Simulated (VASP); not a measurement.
**Born-charge calculation, with input and output: ZnS (part 1 of 2)**

System: ZnS (F-43m, 2 atoms in the cell).
Method: Kohn-Sham DFT of a periodic cell, PBE, VASP PAW PBE potentials, recommended, no spin polarisation (VASP 6.6.1).

The structure derives from an entry of the Crystallography Open Database.

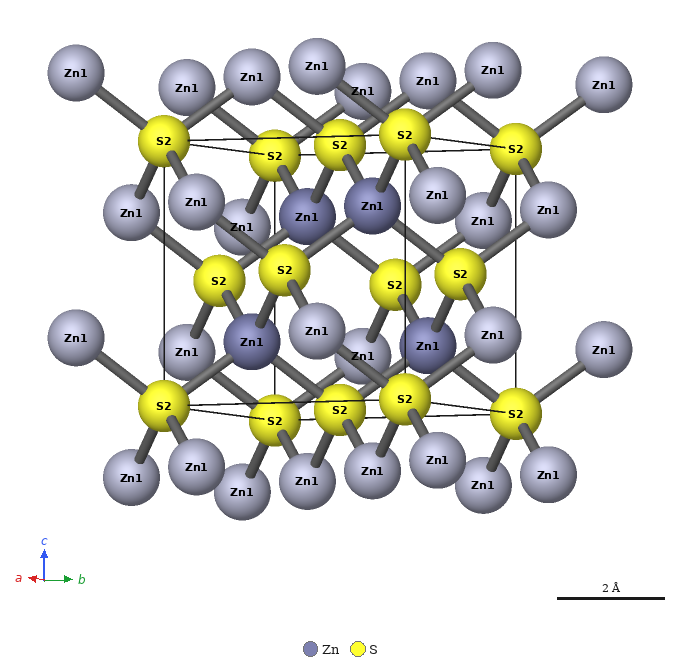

The structure (ball-and-stick view of the cell 4 times as large as that of the calculation, set on its symmetry axes, seen at an oblique angle; neighbours outside the cell are drawn fainter; atoms are numbered from 1 in the order of the input).

INCAR:
```
SYSTEM = ZnS
PREC     = Accurate       ! precision mode
ENCUT    = 200            ! plane-wave cutoff, eV
EDIFF    = 1E-8           ! SCF threshold, eV
ISMEAR   = 0              ! smearing method
SIGMA    = 0.02           ! smearing width, eV
LREAL    = .False.        ! projectors in reciprocal space
LASPH    = .True.         ! aspherical terms in the spheres
NELM     = 60             ! most SCF steps
ALGO     = Normal         ! electronic algorithm
ISIF     = 2              ! what is computed and relaxed
LWAVE    = .False.        ! write WAVECAR
LCHARG   = .False.        ! write CHGCAR
GGA      = PE             ! functional
LEPSILON = .True.         ! dielectric tensor by DFPT
IBRION   = 8              ! ionic algorithm
NSW      = 1              ! ionic steps
```

KPOINTS:
```
regular mesh
0
Gamma
  10 10 10
  0 0 0
```

POSCAR:
```
ZnS                                     
1.0
   -0.0000000000      2.5021602762      2.5021602762
    2.5021602762     -0.0000000000      2.5021602762
    2.5021602762      2.5021602762     -0.0000000000
  Zn              S             
     1     1
Direct
     0.2500000000000000    0.2500000000000000    0.2500000000000000
     0.0000000000000000    0.0000000000000000    0.0000000000000000
```

Machine: 1 thread of Intel Xeon @ 2.50GHz (Skylake/Cascade Lake), 64 GiB of memory available, shared host.

Launch command:
```bash
cat potpaw_PBE.64/Zn/POTCAR potpaw_PBE.64/S/POTCAR > POTCAR
mpirun -np 1 vasp_std > vasp.out
```

OSZICAR:
```
N       E                     dE             d eps       ncg     rms          rms(c)
DAV:   1     0.457766763352E+02    0.45777E+02   -0.52139E+03  1238   0.803E+02
DAV:   2    -0.468121279398E+01   -0.50458E+02   -0.48700E+02  1495   0.172E+02
DAV:   3    -0.628227937134E+01   -0.16011E+01   -0.15989E+01  1412   0.328E+01
DAV:   4    -0.629020864653E+01   -0.79293E-02   -0.79287E-02  1417   0.239E+00
DAV:   5    -0.629026435488E+01   -0.55708E-04   -0.55708E-04  1367   0.188E-01    0.128E+01
DAV:   6    -0.562305322341E+01    0.66721E+00   -0.20661E+00  1442   0.466E+01    0.878E+00
DAV:   7    -0.562781320522E+01   -0.47600E-02   -0.61613E-01  1237   0.554E+00    0.484E+00
DAV:   8    -0.562658409055E+01    0.12291E-02   -0.11173E-02  1472   0.195E+00    0.945E-01
DAV:   9    -0.562640807177E+01    0.17602E-03   -0.39595E-03  1257   0.133E+00    0.139E-01
DAV:  10    -0.562644525492E+01   -0.37183E-04   -0.27191E-04  1417   0.180E-01    0.893E-02
[... 123 further cycles ...]
RMM:   3    -0.104434652465E+00   -0.54939E-03   -0.19632E-04  7629   0.881E-02    0.105E-01
RMM:   4    -0.105203452161E+00   -0.76880E-03   -0.99918E-05  7660   0.551E-02    0.198E-02
RMM:   5    -0.105238326352E+00   -0.34874E-04   -0.71345E-06  7815   0.150E-02    0.874E-03
RMM:   6    -0.105234905120E+00    0.34212E-05   -0.18734E-07  7967   0.218E-03    0.751E-03
RMM:   7    -0.105230071486E+00    0.48336E-05    0.11893E-07  7638   0.136E-03    0.169E-03
RMM:   8    -0.105230991813E+00   -0.92033E-06    0.25376E-08  7998   0.420E-04    0.481E-04
RMM:   9    -0.105230817552E+00    0.17426E-06    0.18455E-09  8002   0.158E-04    0.145E-04
RMM:  10    -0.105230700680E+00    0.11687E-06    0.37768E-09  8151   0.469E-05    0.107E-05
RMM:  11    -0.105230725293E+00   -0.24613E-07   -0.17539E-09  8548   0.126E-05    0.489E-06
RMM:  12    -0.105230715644E+00    0.96492E-08   -0.23758E-09  7180   0.528E-06    0.194E-06
 Linear response finished
```

Parts of OUTCAR:
```
SYSTEM = ZnS
   PREC = Accurate
   ENCUT = 200
   EDIFF = 1E-8
   ISMEAR = 0
   LREAL = .False.
   LASPH = .True.
   NELM = 60
   ISIF = 2
   GGA = PE
   LEPSILON = .True.
   IBRION = 8
   NSW = 1

 ion  position               nearest neighbor table
   1  0.250  0.250  0.250-   2 2.17   2 2.17   2 2.17   2 2.17
   2  0.000  0.000  0.000-   1 2.17   1 2.17   1 2.17   1 2.17

  LATTYP: Found a face centered cubic cell.
 ALAT       =     5.0043205524

  Lattice vectors:

 A1 = (   0.0000000000,   2.5021602762,   2.5021602762)
 A2 = (   2.5021602762,   0.0000000000,   2.5021602762)
 A3 = (   2.5021602762,   2.5021602762,   0.0000000000)

Analysis of symmetry for initial positions (statically):
=====================================================================
 Subroutine PRICEL returns:
 Original cell was already a primitive cell.

 Routine SETGRP: Setting up the symmetry group for a
 face centered cubic supercell.

 Subroutine GETGRP returns: Found 24 space group operations
 (whereof 24 operations were pure point group operations)
 out of a pool of 48 trial point group operations.

The static configuration has the point symmetry T_d .

Analysis of symmetry for dynamics (positions and initial velocities):
=====================================================================
 Subroutine PRICEL returns:
 Original cell was already a primitive cell.

 Routine SETGRP: Setting up the symmetry group for a
 face centered cubic supercell.

 Subroutine GETGRP returns: Found 24 space group operations
 (whereof 24 operations were pure point group operations)
 out of a pool of 48 trial point group operations.

The dynamic configuration has the point symmetry T_d .

 Subroutine INISYM returns: Found 24 space group operations
 (whereof 24 operations are pure point group operations),
 and found     1 'primitive' translations

----------------------------------------------------------------------------------------

                                     Primitive cell

  volume of cell :      31.3311

  direct lattice vectors                    reciprocal lattice vectors
     0.000000000  2.502160276  2.502160276    -0.199827327  0.199827327  0.199827327
     2.502160276  0.000000000  2.502160276     0.199827327 -0.199827327  0.199827327
     2.502160276  2.502160276  0.000000000     0.199827327  0.199827327 -0.199827327

  length of vectors
     3.538588998  3.538588998  3.538588998     0.346111083  0.346111083  0.346111083

  position of ions in fractional coordinates (direct lattice)
     0.250000000  0.250000000  0.250000000
     0.000000000  0.000000000  0.000000000

  ion indices of the primitive-cell ions
   primitive index   ion index
                 1           1
                 2           2

----------------------------------------------------------------------------------------

 KPOINTS: regular mesh

Automatic generation of k-mesh.
 Grid dimensions read from file:
 generate k-points for:   10   10   10

 Generating k-lattice:

  Cartesian coordinates                     Fractional coordinates (reciprocal lattice)
    -0.019982733  0.019982733  0.019982733     0.100000000  0.000000000  0.000000000
     0.019982733 -0.019982733  0.019982733     0.000000000  0.100000000  0.000000000
     0.019982733  0.019982733 -0.019982733     0.000000000  0.000000000  0.100000000

  Length of vectors
     0.034611108  0.034611108  0.034611108

  Shift w.r.t. Gamma in fractional coordinates (k-lattice)
     0.000000000  0.000000000  0.000000000

 Subroutine IBZKPT returns following result:
 ===========================================

 Found     47 irreducible k-points:

 Following reciprocal coordinates:
            Coordinates               Weight
  0.000000  0.000000  0.000000      1.000000
  0.100000  0.000000  0.000000      8.000000
  0.200000  0.000000  0.000000      8.000000
  0.300000  0.000000  0.000000      8.000000
  0.400000  0.000000  0.000000      8.000000
  0.500000  0.000000  0.000000      4.000000
  0.100000  0.100000  0.000000      6.000000
  0.200000  0.100000  0.000000     24.000000
  0.300000  0.100000  0.000000     24.000000
  0.400000  0.100000  0.000000     24.000000
  0.500000  0.100000  0.000000     24.000000
 -0.400000  0.100000  0.000000     24.000000
 -0.300000  0.100000  0.000000     24.000000
 -0.200000  0.100000  0.000000     24.000000
 -0.100000  0.100000  0.000000     12.000000
  0.200000  0.200000  0.000000      6.000000
  0.300000  0.200000  0.000000     24.000000
  0.400000  0.200000  0.000000     24.000000
  0.500000  0.200000  0.000000     24.000000
 -0.400000  0.200000  0.000000     24.000000
 -0.300000  0.200000  0.000000     24.000000
 -0.200000  0.200000  0.000000     12.000000
  0.300000  0.300000  0.000000      6.000000
  0.400000  0.300000  0.000000     24.000000
 [... further k-points ...]
   k-points           NKPTS =     47   k-points in BZ     NKDIM =     47   number of bands    NBANDS=     13
   number of dos      NEDOS =    301   number of ions     NIONS =      2
   total plane-waves  NPLWV =   4096
   dimension x,y,z NGX =    16 NGY =   16 NGZ =   16
   dimension x,y,z NGXF=    32 NGYF=   32 NGZF=   32
   ions per type =               1   1
   NGX,Y,Z   is equivalent  to a cutoff of   7.52,  7.52,  7.52 a.u.
   NGXF,Y,Z  is equivalent  to a cutoff of  15.03, 15.03, 15.03 a.u.
 SYSTEM =  ZnS
   PREC   = accura    normal or accurate (medium, high low for compatibility)
   ISTART =      0    job   : 0-new  1-cont  2-samecut
   ICHARG =      2    charge: 1-file 2-atom 10-const
   ISPIN  =      1    spin polarized calculation?
   LNONCOLLINEAR =      F non collinear calculations
   LSORBIT =      F    spin-orbit coupling
   LASPH  =      T    aspherical Exc in radial PAW
   ENCUT  =  200.0 eV  14.70 Ry    3.83 a.u.   4.08  4.08  4.08*2*pi/ulx,y,z
   NELM   =     60;   NELMIN=  2; NELMDL= -5     # of ELM steps
   EDIFF  = 0.1E-07   stopping-criterion for ELM
   LREAL  =      F    real-space projection
   EDIFFG = 0.1E-06   stopping-criterion for IOM
   NSW    =      1    number of steps for IOM
   IBRION =      8    ionic relax: 0-MD 1-quasi-New 2-CG
   NFREE  =      0    steps in history (QN), initial steepest desc. (CG)
   ISIF   =      2    stress and relaxation
   ISYM   =      2    0-nonsym 1-usesym 2-fastsym
   POTIM  = 0.5000    time-step for ionic-motion
   TEBEG  =    0.0;   TEEND  =   0.0 temperature during run
   PSTRESS=    0.0 pullay stress
   NELECT =      18.0000    total number of electrons
   NUPDOWN=      -1.0000    fix difference up-down
   EMIN   =  10.00;   EMAX   =-10.00  energy-range for DOS
   EFERMI =   0.00;   METHOD = LEGACY
   ISMEAR =     0;   SIGMA  =   0.02  broadening in eV -4-tet -1-fermi 0-gaus
   EFERMI_NEDOS =   21; number of points for ismear=-14 and -15
   IALGO  =     38    algorithm
   IMIX   =      4    mixing-type and parameters
     AMIX     =   0.40;   BMIX     =  1.00
     AMIX_MAG =   1.60;   BMIX_MAG =  1.00
  volume/ion in A,a.u.               =      15.67       105.72
  Fermi-wavevector in a.u.,A,eV,Ry     =   1.360945  2.571813 25.200317  1.852171
  Thomas-Fermi vector in A             =   2.487563
   LORBIT       =      0    0 simple, 1 ext, 2 COOP (PROOUT), +10 PAW based schemes
   GGA     = PE    functional components
   LHFCALC =     F    Hartree Fock is set to
   AEXX    =    0.0000 exact exchange contribution
   IVDW    =     0    specifies the selected vdW correction
   LEPSILON=     T    determine dielectric tensor
   LRPA    =     F    only Hartree local field effects (RPA)
 non-spin polarized calculation
 Gauss-broadening in eV      SIGMA  =   0.02
  energy-cutoff  :      200.00
  volume of cell :       31.33
 maximum number of plane-waves:       210
   NGX =  9   NGY =  9   NGZ =  9

--------------------------------------- Ionic step        1  -------------------------------------------

 number of electron      18.0000073 magnetization

 E-fermi :   4.7045     XC(G=0): -10.7485     alpha+bet :-10.1458

 val. band max:        4.6176972297   @ k =   0.0000   0.0000   0.0000
 cond. band min:       7.4023297724   @ k =   0.5000   0.5000   0.0000
 fundamental gap:      2.7846325428
 Fermi energy:         4.7044554602

 k-point     1 :       0.0000    0.0000    0.0000
  band No.  band energies     occupation
      1     -10.4847      2.00000
      2      -3.4755      2.00000
      3      -3.4755      2.00000
      4      -3.4755      2.00000
      5      -2.7395      2.00000
      6      -2.7395      2.00000
      7       4.6177      2.00000
      8       4.6177      2.00000
      9       4.6177      2.00000
     10       7.7307      0.00000
     11      10.8065      0.00000
     12      10.8065      0.00000
     13      10.8066      0.00000

 k-point     2 :       0.1000    0.0000    0.0000
  band No.  band energies     occupation
      1     -10.3765      2.00000
      2      -3.4902      2.00000
      3      -3.4514      2.00000
      4      -3.4514      2.00000
      5      -2.7556      2.00000
      6      -2.7556      2.00000
      7       3.6285      2.00000
      8       4.4775      2.00000
      9       4.4775      2.00000
     10       8.3108      0.00000
     11      10.8536      0.00000
     12      11.0380      0.00000
     13      11.0381      0.00000

 k-point     3 :       0.2000    0.0000    0.0000
  band No.  band energies     occupation
      1     -10.0747      2.00000
      2      -3.5225      2.00000
      3      -3.4290      2.00000
      4      -3.4290      2.00000
      5      -2.7903      2.00000
      6      -2.7903      2.00000
      7       1.8697      2.00000
      8       4.0831      2.00000
      9       4.0832      2.00000
     10       8.7049      0.00000
     11      11.4700      0.00000
     12      11.4701      0.00000
     13      11.5552      0.00000
```

Timing: the VASP run behind this (2 atoms in its input) needed 81 s of wall time on one MPI rank of Intel Xeon Platinum 8259CL (Skylake/Cascade Lake). The machine was shared with other jobs, which can slow a run.
